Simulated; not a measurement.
# Single-point calculation, with input and output: AlO2

AlO2 (3 atoms in the cell), computed with DFT PBE, scalar-relativistic, plane waves, PAW, spin-polarised.

The structure was made by a generator, so it may or may not be a known phase. Figures and captions count atoms from 1; the log counts them from 0 in places.

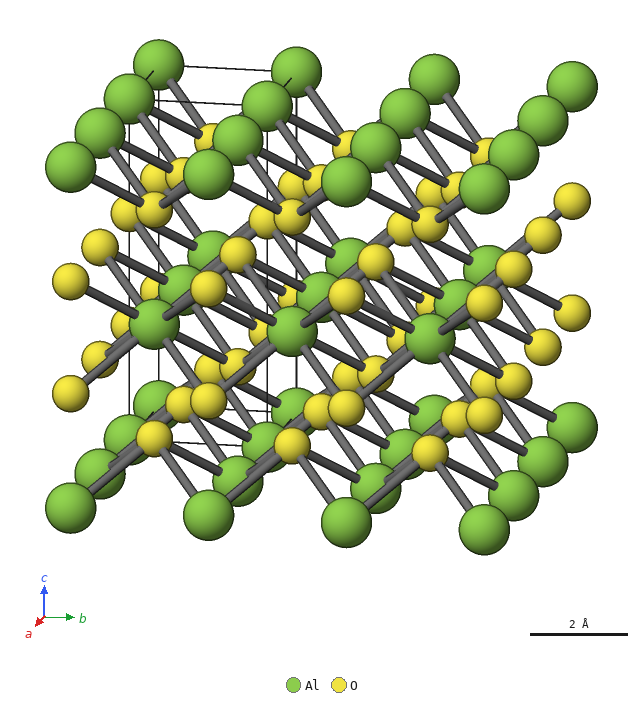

Fig. 1: The structure as given in the input (ball-and-stick view of the cell 2 times as large as that of the calculation, set on its symmetry axes, repeated 3 × 3 × 1, seen slightly off an axis).

The input:
```yaml
crystal:
  lattice:
    - [-1.46448398, 1.46448398, 3.65508775]
    - [1.46448398, -1.46448398, 3.65508775]
    - [1.46448398, 1.46448398, -3.65508775]
  atoms:
    - { symbol: Al, position: [0.0, 0.0, 0.0] }
    - { symbol: O, position: [0.66438335, 0.66438335, 0.0], spin: 1.0 }
    - { symbol: O, position: [0.33561665, 0.33561665, 0.0], spin: 1.0 }
basis:
  ecutwfc: 420
kpoints:
  mp_grid: { grid: [8, 8, 8] }
hamiltonian:
  xc: pbe
scf:
  occupations: { method: gaussian, width: 0.1 }
  lower_state_search: "off"
output:
  forces: true
  stress: true
  eigenvalues: true
  populations: true
magnetization:
  spin_polarized: true
```

Run as:
```bash
dft run input.yaml --threads 1 --pin off --max-ram 2048MiB --backend cpu --events-out ev --progress --plain --runs-dir out
```

The program's output:
```
basis.fft_grid_basis auto: the FFT boxes are laid along the combinations [[1, 0, 1], [0, 1, 1], [0, 0, 1]] of the cell's own vectors, 2.929, 2.929 and 4.201 Å long. The dense box has 20×20×30 points. Along the cell's own vectors, as sized, it would have 30×30×30, 2.25 times as many. Of the 16 symmetry operations that the crystal satisfies within crystal.symmetry.tolerance (time reversal apart; of a slab, those that keep its plane) the dense box along the cell's own vectors carries 16, and the one as laid loses 12 of those. basis.fft_grid_basis: typed keeps the cell's own vectors: state it where this run's energies or levels are differenced outside the engine with another run's, or held beside a run that keeps those vectors.
Engine: dft, aarch64-unknown-linux-gnu
Pseudopotentials: kind: paw
Pseudopotential: Al, paw, valence charge 3, recommended cutoff 420 eV (normal), Al.paw
Pseudopotential: O, paw, valence charge 6, recommended cutoff 420 eV (normal), O.paw
Functional definition: PBE
  parameter kappa = 0.804
  parameter beta = 0.06672455060314922
  exchange = pbe_x(kappa = kappa, mu = beta*pi^2/3)
  correlation = pbe_c(beta = beta)
Crystal: 3 atoms, lattice volume = 31.356 Å³
Basis set: ecut = 420 eV, 585 PW (Γ), FFT grids on a1+a3, a2+a3, a3, exchange–correlation on 40×40×60 points (8 copies of the dense FFT grid, shifted against one another)
Bands: 13, of which v1, the nominal top of the filled ones, is band 8 counted from 1 (7 counted from 0)
Symmetry: 16 space group operations
Space group: I4/mmm (ITA 139), of the structure as read, at distance tolerance 3.2e-5 Å
Magnetic group: BNS 139.531 (UNI 1191), of the structure as read, at distance tolerance 3.2e-5 Å
k-points: 59 of 512
Non-local potential: Al, projectors of the file, l = 0: 2, l = 1: 2, l = 2: 1
Non-local potential: O, projectors of the file, l = 0: 2, l = 1: 2, l = 2: 1
PAW form: soft (Blöchl's): semilocal exchange-correlation on the pseudo side does not see the compensation charge
PAW one-centre angular grid: Al, 110 points (default); XC on 64 Gauss nodes
PAW one-centre angular grid: O, 110 points (default); XC on 64 Gauss nodes
Initial density: superposition of atomic densities (chi_scale 0.1, normalization cell, long waves kept (reshape's long-wave potential 0.02 eV rms))
Starting moments: Σ|m| = 2 μB on 2 of 3 sites
Initial wavefunctions: pseudopotential atomic-orbital guess
Functional: x = pbe(κ = 0.804, μ = 0.2195149727645171), c = pbe(β = 0.06672455060314922)
SCF iter   1: F=—  HF=-1669.550974 eV  |F-HF|=—  |Δ(HF+E_count)|=         —  Δρ=5.61e-2 (↑2.38e-2 ↓5.61e-2)  dr2=1.78e0  dr2_m=2.36e-1  M=1.000 μB ∫|m|=1.212 μB  β_m=0.30  ethr=3.10e-3  ⟨swp⟩=5.0  Hψ=7939  notcnv=0
preconditioner: auto → Kerker (q_TF=auto, 2.413 Å⁻¹)  [metal: Δε(μ)=0.023 eV  Ē_g=15.125 eV  σ=0.100 eV  W_gap=0.13  n_scr=10 (ndim 8)  ℏωp=25.7 eV  f_vac=0.000  D(μ)=1.39/eV (n_scr^D=10)]
spin=Collinear: Kerker preconditioning applied to the charge; magnetization (m = ρ↑ − ρ↓) channel mixes plain (no charge-response kernel on spin).
SCF iter   2: F=—  HF=-1669.348630 eV  |F-HF|=—  |Δ(HF+E_count)|=   2.02e-1  Δρ=3.43e-2 (↑2.00e-2 ↓3.43e-2)  dr2=6.59e-1  dr2_m=1.22e-1  M=1.000 μB ∫|m|=1.202 μB  β_m=0.30  ethr=3.10e-3  ⟨swp⟩=2.0  Hψ=2980  notcnv=0  defer=119
SCF iter   3: F=—  HF=-1669.246496 eV  |F-HF|=—  |Δ(HF+E_count)|=   1.02e-1  Δρ=2.12e-2 (↑2.12e-2 ↓1.59e-2)  dr2=1.23e-1  dr2_m=6.37e-2  M=1.003 μB ∫|m|=1.196 μB  β_m=0.30  ethr=3.10e-3  ⟨swp⟩=2.9  Hψ=2538  notcnv=0  defer=119
SCF iter   4: F=—  HF=-1669.217300 eV  |F-HF|=—  |Δ(HF+E_count)|=   2.92e-2  Δρ=1.07e-2 (↑1.05e-2 ↓1.07e-2)  dr2=4.81e-3  dr2_m=3.06e-2  M=1.003 μB ∫|m|=1.190 μB  β_m=0.30  ethr=8.21e-4  ⟨swp⟩=3.0  Hψ=3448  notcnv=0  defer=120
SCF iter   5: F=—  HF=-1669.224523 eV  |F-HF|=—  |Δ(HF+E_count)|=   7.22e-3  Δρ=7.99e-3 (↑7.99e-3 ↓7.67e-3)  dr2=1.84e-3  dr2_m=1.67e-2  M=1.003 μB ∫|m|=1.184 μB  β_m=0.30  ethr=3.21e-5  ⟨swp⟩=1.0  Hψ=1505  notcnv=0  defer=120
SCF iter   6: F=—  HF=-1669.228897 eV  |F-HF|=—  |Δ(HF+E_count)|=   4.37e-3  Δρ=5.80e-3 (↑5.61e-3 ↓5.80e-3)  dr2=1.39e-4  dr2_m=9.30e-3  M=1.003 μB ∫|m|=1.179 μB  β_m=0.30  ethr=1.22e-5  ⟨swp⟩=1.6  Hψ=1846  notcnv=0  defer=120
Mixer restart at iter 6: flushing history
spin-set hold released at iteration 6 (site moments contracting): the magnetisation degrees of freedom join the quasi-Newton model from the next iteration; the mixer history was flushed
SCF iter   7: F=—  HF=-1669.231477 eV  |F-HF|=—  |Δ(HF+E_count)|=   2.58e-3  Δρ=4.53e-3 (↑4.11e-3 ↓4.53e-3)  dr2=1.16e-4  dr2_m=5.31e-3  M=1.002 μB ∫|m|=1.175 μB  β_m=0.65  ethr=9.27e-7  ⟨swp⟩=2.0  Hψ=2318  notcnv=0  defer=119
SCF iter   8: F=—  HF=-1669.234944 eV  |F-HF|=—  |Δ(HF+E_count)|=   3.47e-3  Δρ=7.53e-4 (↑2.54e-4 ↓7.53e-4)  dr2=4.77e-5  dr2_m=6.19e-5  M=1.001 μB ∫|m|=1.160 μB  β_m=0.82  ethr=7.73e-7  ⟨swp⟩=2.0  Hψ=2324  notcnv=0  defer=119
SCF iter   9: F=—  HF=-1669.235002 eV  |F-HF|=—  |Δ(HF+E_count)|=   5.75e-5  Δρ=1.54e-4 (↑1.01e-4 ↓1.54e-4)  dr2=1.22e-5  dr2_m=1.12e-6  M=1.001 μB ∫|m|=1.157 μB  β_m=0.76  ethr=3.18e-7  ⟨swp⟩=2.0  Hψ=2429  notcnv=0  defer=119
SCF iter  10: F=—  HF=-1669.235001 eV  |F-HF|=—  |Δ(HF+E_count)|=   1.04e-6  Δρ=4.80e-5 (↑4.80e-5 ↓3.50e-5)  dr2=1.50e-6  dr2_m=3.70e-8  M=1.001 μB ∫|m|=1.156 μB  β_m=0.70  ethr=8.12e-8  ⟨swp⟩=2.4  Hψ=2297  notcnv=0  defer=119
SCF iter  11: F=—  HF=-1669.235001 eV  |F-HF|=—  |Δ(HF+E_count)|=   1.60e-7  Δρ=1.48e-5 (↑1.48e-5 ↓1.33e-5)  dr2=1.46e-7  dr2_m=6.96e-9  M=1.001 μB ∫|m|=1.156 μB  β_m=0.85  ethr=1.00e-8  ⟨swp⟩=2.1  Hψ=2195  notcnv=0  defer=119
SCF iter  12: F=-1669.235001 eV  HF=-1669.235001 eV  |F-HF|=7.59e-10  |Δ(HF+E_count)|=   4.19e-8  Δρ=2.57e-6 (↑2.57e-6 ↓2.10e-6)  dr2=4.24e-9  dr2_m=3.20e-10  M=1.001 μB ∫|m|=1.156 μB  ethr=6.67e-10  ⟨swp⟩=8.2  Hψ=5889  notcnv=0
SCF 1 converged in 12 iterations: F = -1669.235001 eV  dr2 = 4.24e-9
  greatest PAW one-centre occupation: 0.882 electrons in one spin orbital (limit 2), on the O atom at site 2 (counted from 0), in its partial waves of l = 0
```

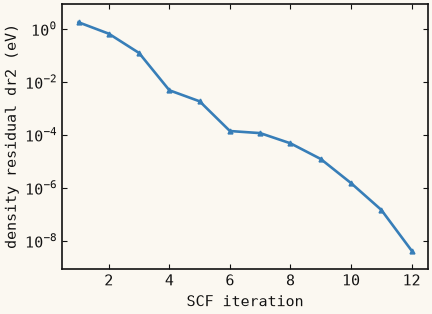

Fig. 2: Convergence of the self-consistent field: density residual dr2 against the SCF iteration. The residual falls at every step.

```
SCF converged after 12 iterations
Magnetization: 1.0013 μB (8.0007 up, 6.9993 down)
Absolute magnetization: 1.1562 μB (∫|ρ↑−ρ↓|, with the PAW one-centre terms)
Spin contamination: 0.0094 ħ² per cell (⟨S²⟩ above its minimum at these occupations)
Per-site moments (μB) at R_I (Å): [(-0.03829152149760338, 0.9877148780952055), (0.530533501971165, 0.9877148780952055), (0.530533501971165, 0.9877148780952055)]
Free energy (F): -1669.235001 eV
Harris-Foulkes:  -1669.235001 eV  (|F-HF|=7.59e-10)
Internal energy: -1669.229932 eV  (E = F + TS)
E sigma→0 (E₀):  -1669.232466 eV
Entropy (-TS):   -0.005069 eV (-1.690 meV/atom)
Fermi energy:    6.279436 eV
--- Per-component energies (eV) ---
  E_band       = -4.552529
  E_kinetic    = 362.391260
  E_local      = -672.335259  (includes V_loc(G=0)·N_el)
  E_nonlocal   = 103.719923
  E_hartree    = 243.115078
  E_xc         = -184.228835
  E_vxc        = -213.389085  (∫ρ·V_xc dr)
  E_paw        = -779.870353  (= ΣΔE_a)
  E_vpaw       = -71.174941  (= ΣTr[D̂ρ^β])
  E_aug_tail   = 0.004587  (compensation charges beyond the density's cutoff)
  E_ewald      = -742.026332
  E_smearing   = -0.005069  (= −TS)
  E_closure    = -0.000000  (closes the sum)
  Σ components = -1669.235001   (vs F -1669.235001, Δ=0.00e0)
--- Forces (eV/Å), atoms counted from 1 ---
  atom   1  Al     0.00000000     0.00000000     0.00000000
  atom   2  O      0.00000000     0.00000000    -3.02812485
  atom   3  O     -0.00000000    -0.00000000     3.02812485
  max |Σ_I F_I| component: 8.88e-16 eV/Å
--- Stress (GPa, compression-positive) ---
      -23.048833       0.000000       0.000000
        0.000000     -23.048833      -0.000000
        0.000000      -0.000000     -38.385021
  P = ⅓ Tr σ = -28.1609 GPa (-281.609 kbar)
--- Band table (eV; the first three rows and the last of 118) ---
  k-point 0 ↑: bands = ["-12.9110", "-9.6692", "0.9546", "3.9719", "3.9719", "4.3052", "5.2485", "5.2485", "6.2988", "14.4731", "15.4004", "17.9527", "17.9527"]
  k-point 1 ↑: bands = ["-12.6605", "-9.7371", "1.2156", "3.1677", "3.5003", "3.5942", "4.8682", "5.3890", "7.9788", "14.2309", "14.7955", "16.9575", "20.4789"]
  k-point 2 ↑: bands = ["-12.0088", "-9.9141", "1.4736", "2.1918", "2.7798", "3.0000", "4.0288", "6.1110", "8.9490", "13.3163", "15.3583", "15.6114", "21.0997"]
  k-point 58 ↓: bands = ["-11.2206", "-10.1239", "0.9898", "3.9586", "3.9586", "5.4842", "6.7896", "6.7896", "10.2217", "13.4276", "14.2909", "18.6667", "18.6667"]
--- Löwdin populations: 3 sites ---
  site symbol       q [e]    m [muB]
     0     Al      1.9436    -0.1093
     1      O      6.4759     0.5582
     2      O      6.4759     0.5582
  spilling = 0.006967 (of n_electrons = 15.000000)
```

File populations.tsv:
```
# site	symbol	l	j	q_up	q_dn
# orbitals = lowdin
# n_electrons = 15.000000
# spilling = 0.006967
0	Al	0_3S	-	0.307209	0.349855
0	Al	1_3P	-	0.609940	0.676637
1	O	0_2S	-	0.920396	0.919061
1	O	1_2P	-	2.596693	2.039779
2	O	0_2S	-	0.920396	0.919061
2	O	1_2P	-	2.596693	2.039779
```

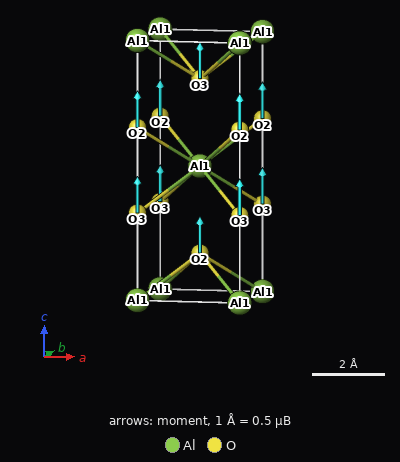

Fig. 3: Magnetic moments of the sites as teal arrows (ball-and-stick view of the cell 2 times as large as that of the calculation, set on its symmetry axes, seen slightly off an axis; atoms are numbered from 1 in the order of the input); small moments hardly show. The run is collinear, so the axis drawn is arbitrary. Site moments: O2, O3 (0.53 μB). They are counted near the atoms and needn't add up to the moment of the cell.

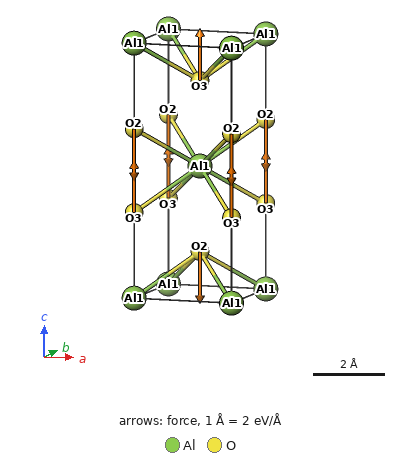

Fig. 4: Forces on the atoms as orange arrows (ball-and-stick view of the cell 2 times as large as that of the calculation, set on its symmetry axes, seen slightly off an axis; atoms are numbered from 1 in the order of the input). The largest act on O2, O3 (3.03 eV/Å). The geometry is not a stationary point of this energy.

Summary:

```tsv
quantity	value
outcome	converged
space group (tolerance 0.01 Å)	I4/mmm (139)
electrons treated	15
free energy	−1669.2350 eV
Fermi energy	6.279 eV
gap on the k-point mesh	none (metallic)
net moment of the cell	1.00 μB
integrated absolute moment	1.16 μB
pressure	−28.16 GPa
largest force (length of the vector)	3.028 eV/Å
hardware	1 thread of Arm Neoverse V1, 24 GiB of memory available, shared host
wall time	4.5 s
peak memory	0.28 GiB
```

The cell is under a tension of 28 GPa at this level, so it is not at its equilibrium volume.
